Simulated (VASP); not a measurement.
# SiO₂: electron bands, by element

Stishovite (SiO₂) in the tetragonal space group P4₂/mnm, a = 4.202 Å and c = 2.686 Å. Calculated in VASP with the PBE functional (5 × 5 × 8 k-points). The size of the dots shows how much of each state lies on each element, as shares of the weight projected on atoms.

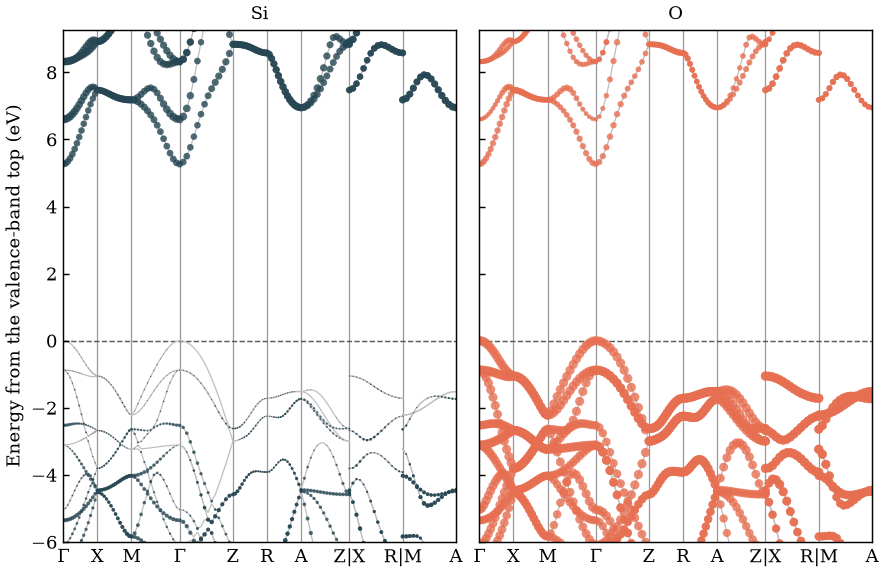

At the valence-band top, at Γ, nearly all of the weight lies on O. At the conduction-band bottom, at Γ, 55 % of the weight lies on Si and 45 % on O. Both band edges lie at Γ on this path. The smallest gap on the path, 5.26 eV, is a vertical one to within 0.01 eV. Gaps from PBE tend to fall short of measured ones, often by a third or more.

Cost of the run (VASP, SCF and bands, PBE+D3(BJ), SiO2, 6 atoms, k-mesh 5×5×8, cutoff 520 eV): 9.8 s of wall time on 4 MPI ranks of Intel Xeon 6975P-C (Granite Rapids), shared host.
